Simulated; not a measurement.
# Magnetic state of Mn3SnN from several starts

A self-consistent run ends on one state, which hangs on the start. Several orders of Mn3SnN are therefore started and their energies compared.

Method: PBEsol; plane-wave spin-polarised DFT, collinear, PAW, self-consistent single point; PAW set soft_1.

## Step 1: Starting point

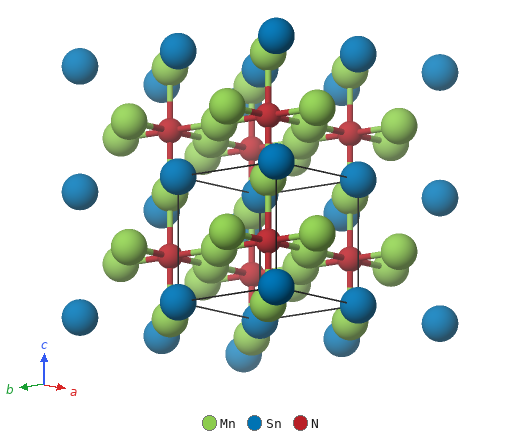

Start, viewed from a free direction; manganese green, tin blue, nitrogen red. 2×2×2 cells are drawn. Some periodic images of atoms are drawn too.

As a file:

```cif
data_structure
_symmetry_space_group_name_H-M 'P 1'
_symmetry_Int_Tables_number 1
_cell_length_a 4.0600
_cell_length_b 4.0600
_cell_length_c 4.0600
_cell_angle_alpha 90.000
_cell_angle_beta 90.000
_cell_angle_gamma 90.000
_cell_volume 66.92
loop_
_atom_site_label
_atom_site_type_symbol
_atom_site_fract_x
_atom_site_fract_y
_atom_site_fract_z
_atom_site_occupancy
Mn1 Mn 0.00000 0.50000 0.50000 1
Mn2 Mn 0.50000 0.00000 0.50000 1
Mn3 Mn 0.50000 0.50000 0.00000 1
Sn4 Sn 0.00000 0.00000 0.00000 1
N5 N 0.50000 0.50000 0.50000 1
```

## Step 2: Order 1, typed as ferro +++

The first start has every moment pointing the same way.

The input, input.yaml:

```yaml
crystal:
  lattice:
    - [4.06, 0.0, 0.0]
    - [0.0, 4.06, 0.0]
    - [0.0, 0.0, 4.06]
  atoms:
    - { symbol: Mn, position: [0.0, 0.5, 0.5], spin: 3.5 }
    - { symbol: Mn, position: [0.5, 0.0, 0.5], spin: 3.5 }
    - { symbol: Mn, position: [0.5, 0.5, 0.0], spin: 3.5 }
    - { symbol: Sn, position: [0.0, 0.0, 0.0] }
    - { symbol: "N", position: [0.5, 0.5, 0.5] }
magnetization:
  spin_polarized: true
kpoints:
  mp_grid: { grid: [10, 10, 10] }
hamiltonian:
  xc: pbesol
  pseudopotentials: { kind: paw, paw: { folder: soft_1 }, xc_functional: pbe }
scf:
  occupations: { method: fermi_dirac, width: 0.1 }
  lower_state_search: "off"
checkpoint:
  write: ground.run
  compress: false
  write_wavefunctions: false
  write_every: 100000
output:
  write_density: true
  write_potential: true
  elf: true
  volumetric_format: npy
```

Command:

```console
dft run input.yaml --threads 4 --pin off --max-ram 8192MiB --backend cpu --events-out ev --progress --plain --runs-dir out
```

Numbers of over 12 decimals in the logs are rounded to 6 here.

Output:

```text
Engine: dft, aarch64-unknown-linux-gnu
Pseudopotentials: kind: paw
Pseudopotential: Mn, paw, valence charge 15, recommended cutoff 420 eV (normal), soft_1/Mn.paw
Pseudopotential: Sn, paw, valence charge 14, recommended cutoff 420 eV (normal), soft_1/Sn.paw
Pseudopotential: N, paw, valence charge 5, recommended cutoff 420 eV (normal), soft_1/N.paw
Functional definition: PBEsol
  exchange = pbesol_x
  correlation = pbesol_c
Crystal: 5 atoms, lattice volume = 66.923 Å³
Basis set: ecut = 420 eV, 1357 PW (Γ)
Bands: 45, of which v1, the nominal top of the filled ones, is band 32 counted from 1 (31 counted from 0)
Symmetry: 48 space group operations
Space group: Pm-3m (ITA 221), of the structure as read, at distance tolerance 4.1e-5 Å
Magnetic group: BNS 221.92 (UNI 1594), of the structure as read, at distance tolerance 4.1e-5 Å
k-points: 56 of 1000
Non-local potential: Mn, projectors of the file, l = 0: 3, l = 1: 2, l = 2: 3, l = 3: 1
Non-local potential: Sn, projectors of the file, l = 0: 2, l = 1: 2, l = 2: 2, l = 3: 1
Non-local potential: N, projectors of the file, l = 0: 2, l = 1: 2, l = 2: 1
PAW form: soft (Blöchl's): semilocal exchange-correlation on the pseudo side does not see the compensation charge
PAW frozen core: Mn, regenerated for the run's functional, and the local potential with it (the file was generated under x = pbe(κ = 0.804, μ = 0.219515), c = pbe(β = 0.066725))
PAW frozen core: Sn, regenerated for the run's functional, and the local potential with it (the file was generated under x = pbe(κ = 0.804, μ = 0.219515), c = pbe(β = 0.066725))
PAW frozen core: N, regenerated for the run's functional, and the local potential with it (the file was generated under x = pbe(κ = 0.804, μ = 0.219515), c = pbe(β = 0.066725))
PAW one-centre angular grid: Mn, 590 points (default); XC on 64 Gauss nodes
PAW one-centre angular grid: Sn, 590 points (default); XC on 64 Gauss nodes
PAW one-centre angular grid: N, 110 points (default); XC on 64 Gauss nodes
Initial density: superposition of atomic densities (chi_scale 0.1, normalization cell, long waves kept (reshape's long-wave potential 0.01 eV rms))
Starting moments: Σ|m| = 10.5 μB on 3 of 5 sites
Initial wavefunctions: pseudopotential atomic-orbital guess
Functional: x = pbesol(κ = 0.804, μ = 0.123457), c = pbesol(β = 0.046)
SCF iter   1: F=—  HF=-17936.308496 eV  |F-HF|=—  |Δ(HF+E_count)|=         —  Δρ=7.46e-2 (↑4.65e-2 ↓7.46e-2)  dr2=8.81e0  dr2_m=4.39e-1  M=8.403 μB ∫|m|=8.972 μB  β_m=0.30  ethr=3.10e-3  ⟨swp⟩=6.2  Hψ=18149  notcnv=0  defer=13
preconditioner: auto → Kerker (q_TF=auto, 2.708 Å⁻¹)  [metal: Δε(μ)=0.003 eV  Ē_g=11.691 eV  σ=0.100 eV  W_gap=0.01  n_scr=26 (ndim 8)  ℏωp=28.7 eV  f_vac=0.000  D(μ)=5.95/eV (n_scr^D=80)]
spin=Collinear: Kerker preconditioning applied to the charge; magnetization (m = ρ↑ − ρ↓) channel mixes plain (no charge-response kernel on spin).
SCF iter   2: F=—  HF=-17935.200030 eV  |F-HF|=—  |Δ(HF+E_count)|=    1.11e0  Δρ=3.28e-2 (↑2.40e-2 ↓3.28e-2)  dr2=1.16e0  dr2_m=3.31e-1  M=8.694 μB ∫|m|=9.175 μB  β_m=0.30  ethr=3.10e-3  ⟨swp⟩=2.4  Hψ=9004  notcnv=0  defer=213
Mixer restart at iter 2: flushing history
spin-set hold released at iteration 2 (the charge has settled, or the pull on large starting moments outlasts its swing): the magnetisation degrees of freedom join the quasi-Newton model from the next iteration; the mixer history was flushed
SCF iter   3: F=—  HF=-17935.097666 eV  |F-HF|=—  |Δ(HF+E_count)|=   1.02e-1  Δρ=2.35e-2 (↑2.00e-2 ↓2.35e-2)  dr2=5.85e-1  dr2_m=2.11e-1  M=8.617 μB ∫|m|=9.106 μB  β_m=0.65  ethr=1.81e-3  ⟨swp⟩=2.0  Hψ=5990  notcnv=0  defer=206
SCF iter   4: F=—  HF=-17935.000070 eV  |F-HF|=—  |Δ(HF+E_count)|=   9.76e-2  Δρ=9.03e-3 (↑4.14e-3 ↓9.03e-3)  dr2=8.02e-2  dr2_m=1.57e-2  M=8.258 μB ∫|m|=8.813 μB  β_m=0.64  ethr=9.14e-4  ⟨swp⟩=2.6  Hψ=8101  notcnv=0  defer=206
SCF iter   5: F=—  HF=-17934.992728 eV  |F-HF|=—  |Δ(HF+E_count)|=   7.34e-3  Δρ=8.85e-3 (↑8.85e-3 ↓1.83e-3)  dr2=5.36e-2  dr2_m=9.38e-3  M=8.161 μB ∫|m|=8.705 μB  β_m=0.78  ethr=1.25e-4  ⟨swp⟩=2.4  Hψ=8780  notcnv=0  defer=187
SCF iter   6: F=—  HF=-17934.987163 eV  |F-HF|=—  |Δ(HF+E_count)|=   5.56e-3  Δρ=1.73e-3 (↑1.73e-3 ↓1.23e-3)  dr2=2.23e-3  dr2_m=7.48e-4  M=8.066 μB ∫|m|=8.620 μB  β_m=0.76  ethr=8.37e-5  ⟨swp⟩=2.3  Hψ=7557  notcnv=0  defer=186
SCF iter   7: F=—  HF=-17934.986483 eV  |F-HF|=—  |Δ(HF+E_count)|=   6.80e-4  Δρ=1.02e-3 (↑5.16e-4 ↓1.02e-3)  dr2=4.23e-4  dr2_m=3.20e-4  M=8.015 μB ∫|m|=8.575 μB  β_m=0.88  ethr=3.49e-6  ⟨swp⟩=2.0  Hψ=6753  notcnv=0  defer=186
SCF iter   8: F=—  HF=-17934.986564 eV  |F-HF|=—  |Δ(HF+E_count)|=   8.07e-5  Δρ=4.29e-4 (↑2.02e-4 ↓4.29e-4)  dr2=6.85e-5  dr2_m=4.81e-5  M=7.993 μB ∫|m|=8.553 μB  β_m=0.89  ethr=6.61e-7  ⟨swp⟩=2.1  Hψ=6550  notcnv=0  defer=186
SCF iter   9: F=—  HF=-17934.986583 eV  |F-HF|=—  |Δ(HF+E_count)|=   1.91e-5  Δρ=3.08e-4 (↑3.08e-4 ↓1.00e-4)  dr2=4.27e-5  dr2_m=2.29e-5  M=7.978 μB ∫|m|=8.539 μB  β_m=0.94  ethr=1.07e-7  ⟨swp⟩=2.0  Hψ=7203  notcnv=0  defer=186
SCF iter  10: F=—  HF=-17934.986586 eV  |F-HF|=—  |Δ(HF+E_count)|=   2.91e-6  Δρ=1.04e-4 (↑1.04e-4 ↓2.67e-5)  dr2=8.17e-6  dr2_m=1.82e-6  M=7.969 μB ∫|m|=8.531 μB  β_m=0.97  ethr=6.68e-8  ⟨swp⟩=1.9  Hψ=6245  notcnv=0  defer=186
SCF iter  11: F=-17934.986585 eV  HF=-17934.986586 eV  |F-HF|=8.30e-8  |Δ(HF+E_count)|=   6.40e-7  Δρ=1.08e-5 (↑1.08e-5 ↓7.89e-6)  dr2=8.87e-8  dr2_m=3.91e-8  M=7.965 μB ∫|m|=8.528 μB  ethr=1.56e-10  ⟨swp⟩=7.8  Hψ=18454  notcnv=0
SCF 1 converged in 11 iterations: F = -17934.986585 eV  dr2 = 8.87e-8
  greatest PAW one-centre occupation: 1.001 electrons in one spin orbital (limit 2), on the Mn atom at site 0 (counted from 0), in its partial waves of l = 1
SCF converged after 11 iterations
Magnetization: 7.9649 μB (35.9824 up, 28.0176 down)
Absolute magnetization: 8.5310 μB (∫|ρ↑−ρ↓|, with the PAW one-centre terms)
Spin contamination: 0.1643 ħ² per cell (⟨S²⟩ above its minimum at these occupations)
Per-site moments (μB) at R_I (Å): [(2.402220, 0.837375), (2.402220, 0.837375), (2.402220, 0.837375), (-0.112218, 1.184227), (-0.074361, 0.837375)]
Free energy (F): -17934.986585 eV
Harris-Foulkes:  -17934.986586 eV  (|F-HF|=8.30e-8)
Internal energy: -17934.767815 eV  (E = F + TS)
E sigma→0 (E₀):  -17934.877200 eV
Entropy (-TS):   -0.218770 eV (-43.754 meV/atom)
Fermi energy:    15.592382 eV
--- Per-component energies (eV) ---
  E_band       = -674.589554
  E_kinetic    = 1250.026072
  E_local      = -7381.123516  (includes V_loc(G=0)·N_el)
  E_nonlocal   = 1574.038374
  E_hartree    = 2928.921974
  E_xc         = -506.539225
  E_vxc        = -570.121847  (∫ρ·V_xc dr)
  E_paw        = -8320.830446  (= ΣΔE_a)
  E_vpaw       = -1405.257555  (= ΣTr[D̂ρ^β])
  E_aug_tail   = 0.001434  (compensation charges beyond the density's cutoff)
  E_ewald      = -7480.084373
  E_core_change = 0.821890  (= ΣΔE_core)
  E_smearing   = -0.218770  (= −TS)
  E_closure    = 0.000000  (closes the sum)
  Σ components = -17934.986585   (vs F -17934.986585, Δ=0.00e0)
--- Band table (eV; the first three rows and the last of 112) ---
  k-point 0 ↑: bands = [... 28 lower, 13.8738, 13.8738, 14.2871, 14.2871, 14.9027, 15.0233, 15.0233, 15.0233, ... 9 higher]
  k-point 1 ↑: bands = [... 28 lower, 13.8392, 13.8497, 14.1514, 14.2866, 14.8610, 15.0200, 15.0200, 15.0234, ... 9 higher]
  k-point 2 ↑: bands = [... 28 lower, 13.7879, 13.7994, 13.7994, 14.2828, 14.7399, 15.0153, 15.0153, 15.0237, ... 9 higher]
  k-point 55 ↓: bands = [... 28 lower, 15.6581, 15.6581, 15.6581, 16.8327, 16.8327, 17.6257, 17.6257, 17.6257, ... 9 higher]
```

Wall time 7.7 s (4 threads of Arm Neoverse V1, shared host); peak memory 0.52 GiB.

Site moment by atom:

```csv
atom,site moment (μB)
Mn1,2.40
Mn2,2.40
Mn3,2.40
Sn4,-0.11
N5,-0.07
```

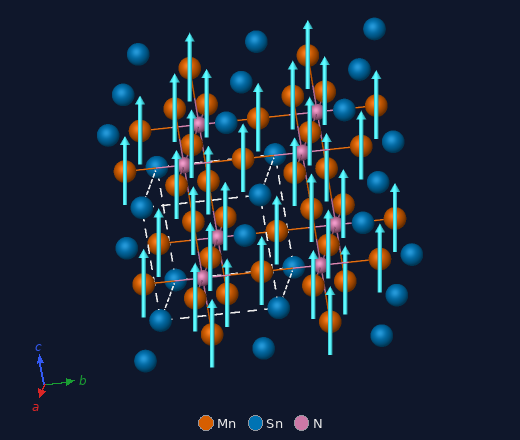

Site moment as arrows, the longest 2.40 μB. Up and down stand for the sign. Arrows give size and sign along the axis of quantisation, drawn up and down the page. 2×2×2 cells are drawn. Some periodic images of atoms are drawn too.

The run ends ferromagnetic, with moments up to 2.40 μB.

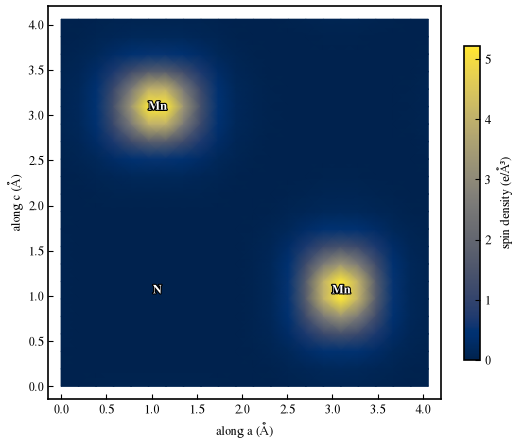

Spin density in the ac plane at fractional y = 0.500, with atoms of Mn and N within 0.2 Å of it. The map starts off the cell's origin, so that atoms lie inside it.

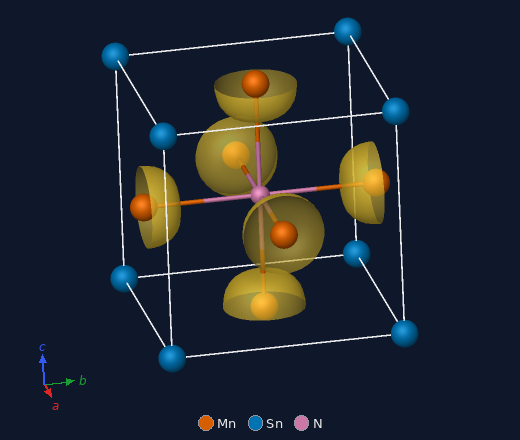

Surface of spin density = 0.43 e/Å³, which holds about 70 % of the integral of its size.

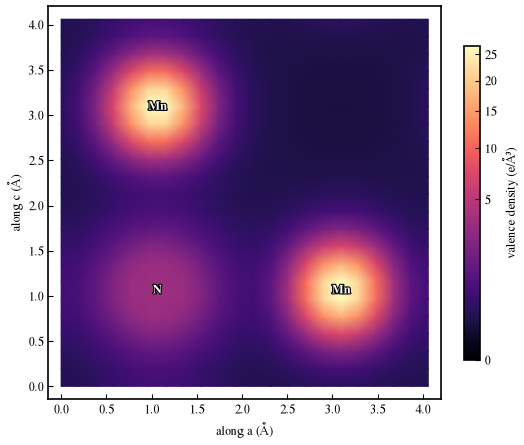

Valence density in the ac plane at fractional y = 0.500, with atoms of Mn and N within 0.2 Å of it. It is the smooth field of the valence electrons, not physical close to the nuclei. The map starts off the cell's origin, so that atoms lie inside it. The colour scale is stretched toward low values.

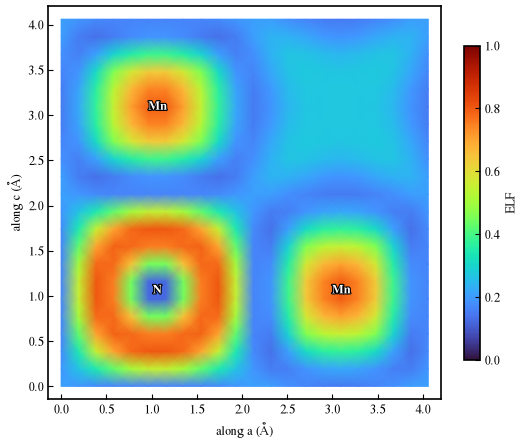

ELF in the ac plane at fractional y = 0.500, with atoms of Mn and N within 0.2 Å of it. It is the smooth field of the valence electrons, not physical close to the nuclei. The map starts off the cell's origin, so that atoms lie inside it.

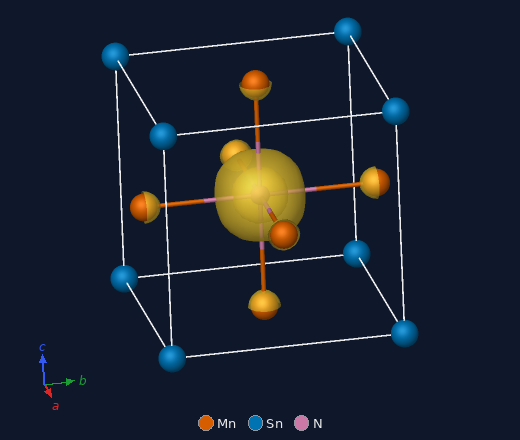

Surface of ELF = 0.72.

## Step 3: Run 2 (ferri ++−)

Now an order with opposed moments, at the same cutoff and smearing.

input.yaml, the sections that differ from step 2:

```yaml
crystal:
  lattice:
    - [4.06, 0.0, 0.0]
    - [0.0, 4.06, 0.0]
    - [0.0, 0.0, 4.06]
  atoms:
    - { symbol: Mn, position: [0.0, 0.5, 0.5], spin: 3.5 }
    - { symbol: Mn, position: [0.5, 0.0, 0.5], spin: 3.5 }
    - { symbol: Mn, position: [0.5, 0.5, 0.0], spin: -3.5 }
    - { symbol: Sn, position: [0.0, 0.0, 0.0] }
    - { symbol: "N", position: [0.5, 0.5, 0.5] }
# magnetization, kpoints, hamiltonian, scf, checkpoint: as in step 2
# output: removed
```

Output:

```text
[...]
Crystal: 5 atoms, lattice volume = 66.923 Å³
Basis set: ecut = 420 eV, 1357 PW (Γ)
Bands: 45, of which v1, the nominal top of the filled ones, is band 32 counted from 1 (31 counted from 0)
Symmetry: 16 space group operations
[...]
k-points: 126 of 1000
[...]
Starting moments: Σ|m| = 10.5 μB on 3 of 5 sites
[...]
SCF iter   1: F=—  HF=-17936.570918 eV  |F-HF|=—  |Δ(HF+E_count)|=         —  Δρ=5.73e-2 (↑5.36e-2 ↓5.73e-2)  dr2=7.41e0  dr2_m=2.53e-1  M=2.963 μB ∫|m|=9.321 μB  β_m=0.30  ethr=3.10e-3  ⟨swp⟩=5.9  Hψ=40698  notcnv=0  defer=120
[...]
SCF iter  16: F=-17935.445630 eV  HF=-17935.445630 eV  |F-HF|=4.55e-9  |Δ(HF+E_count)|=   2.17e-8  Δρ=1.72e-6 (↑1.72e-6 ↓1.26e-6)  dr2=5.55e-9  dr2_m=1.96e-10  M=2.903 μB ∫|m|=9.225 μB  ethr=4.51e-11  ⟨swp⟩=2.1  Hψ=20511  notcnv=0
SCF 1 converged in 16 iterations: F = -17935.445630 eV  dr2 = 5.55e-9
[...]
SCF converged after 16 iterations
an eigenvalue changed by more than its tolerance at an iteration that met the thresholds in force, so the SCF went on 2 times, its first undamped step at iteration 13: the last check found none over its tolerance
Magnetization: 2.9031 μB (33.4515 up, 30.5485 down)
Absolute magnetization: 9.2337 μB (∫|ρ↑−ρ↓|, with the PAW one-centre terms)
[...]
Per-site moments (μB) at R_I (Å): [(2.577341, 0.837375), (2.577341, 0.837375), (-2.547041, 0.837375), (-0.035430, 1.184227), (-0.030470, 0.837375)]
Free energy (F): -17935.445630 eV
[...]
Internal energy: -17935.304593 eV  (E = F + TS)
E sigma→0 (E₀):  -17935.375112 eV
Entropy (-TS):   -0.141036 eV (-28.207 meV/atom)
Fermi energy:    15.538488 eV
[...]
```

Elapsed: 21 s, on 4 threads; peak memory 0.75 GiB; 81 s of CPU time.

Site moment by atom:

```csv
atom,site moment (μB)
Mn1,2.58
Mn2,2.58
Mn3,-2.55
Sn4,-0.04
N5,-0.03
```

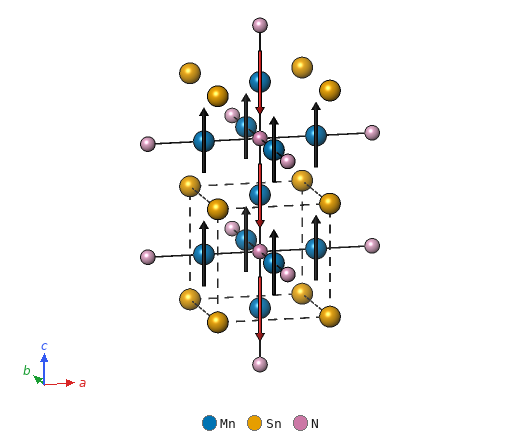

Site moment as arrows, the longest 2.58 μB. Up and down stand for the sign. Arrows give size and sign along the axis of quantisation, drawn up and down the page. The two directions have two colours. 1×1×2 cells are drawn. Some periodic images of atoms are drawn too.

The run ends ferrimagnetic, with moments up to 2.58 μB, 91.8 meV an atom below the first run in free energy.

## Step 4: Start 3: antiferro q=(0,0,1/2) +−+−+−

Wavevectors q are in fractions of the reciprocal vectors of the first cell as typed.

The cell is doubled to 10 atoms to hold this order.

input.yaml, the sections that differ from step 3:

```yaml
crystal:
  lattice:
    - [4.06, 0.0, 0.0]
    - [0.0, 4.06, 0.0]
    - [0.0, 0.0, 8.12]
  atoms:
    - { symbol: Mn, position: [0.0, 0.5, 0.25], spin: 3.5 }
    - { symbol: Mn, position: [0.0, 0.5, 0.75], spin: -3.5 }
    - { symbol: Mn, position: [0.5, 0.0, 0.25], spin: 3.5 }
    - { symbol: Mn, position: [0.5, 0.0, 0.75], spin: -3.5 }
    - { symbol: Mn, position: [0.5, 0.5, 0.0], spin: 3.5 }
    - { symbol: Mn, position: [0.5, 0.5, 0.5], spin: -3.5 }
    - { symbol: Sn, position: [0.0, 0.0, 0.0] }
    - { symbol: Sn, position: [0.0, 0.0, 0.5] }
    - { symbol: "N", position: [0.5, 0.5, 0.25] }
    - { symbol: "N", position: [0.5, 0.5, 0.75] }
kpoints:
  mp_grid: { grid: [10, 10, 5] }
# magnetization, hamiltonian, scf, checkpoint: as in step 3
```

Output:

```text
[...]
Crystal: 10 atoms, lattice volume = 133.847 Å³
Basis set: ecut = 420 eV, 2635 PW (Γ)
Bands: 90, of which v1, the nominal top of the filled ones, is band 64 counted from 1 (63 counted from 0)
Symmetry: 8 space group operations
[...]
k-points: 63 of 500 (time reversal used)
[...]
Starting moments: Σ|m| = 21 μB on 6 of 10 sites
[...]
Per-site moments (μB) at R_I (Å): [(2.397159, 0.837375), (-2.397159, 0.837375), (2.397159, 0.837375), (-2.397159, 0.837375), (2.380892, 0.837375), (-2.380892, 0.837375), (-0.028485, 1.184227), (0.028485, 1.184227), (-0.044689, 0.837375), (0.044689, 0.837375)]
Free energy (F): -35870.432500 eV
[...]
Internal energy: -35870.095631 eV  (E = F + TS)
E sigma→0 (E₀):  -35870.264066 eV
Entropy (-TS):   -0.336870 eV (-33.687 meV/atom)
Fermi energy:    15.633990 eV
[...]
[key lines of the parts left out:]
SCF converged after 13 iterations
Magnetization: 0.0000 μB (64.0000 up, 64.0000 down)
```

Wall time 30 s (4 threads); peak memory 1.1 GiB; 2 min of CPU time.

(Continued in part 2 of 2.)

[Logs and program files are shortened in this print: banners, set-up blocks, solver, clock and traceback lines can be left out without a mark of their own.]

[Logs are printed without paths, hosts, clocks, repeated set-up lines and the standing remarks that a program may print on its own settings, such as how far it seeks lower states.]

[Hosts, paths, dates, database ids (printed as entryN), source tags and the programs' standing remarks are cut or masked in the printed files.]

[Where a cell is said to come from a database of computed structures, the database is the Materials Project.]
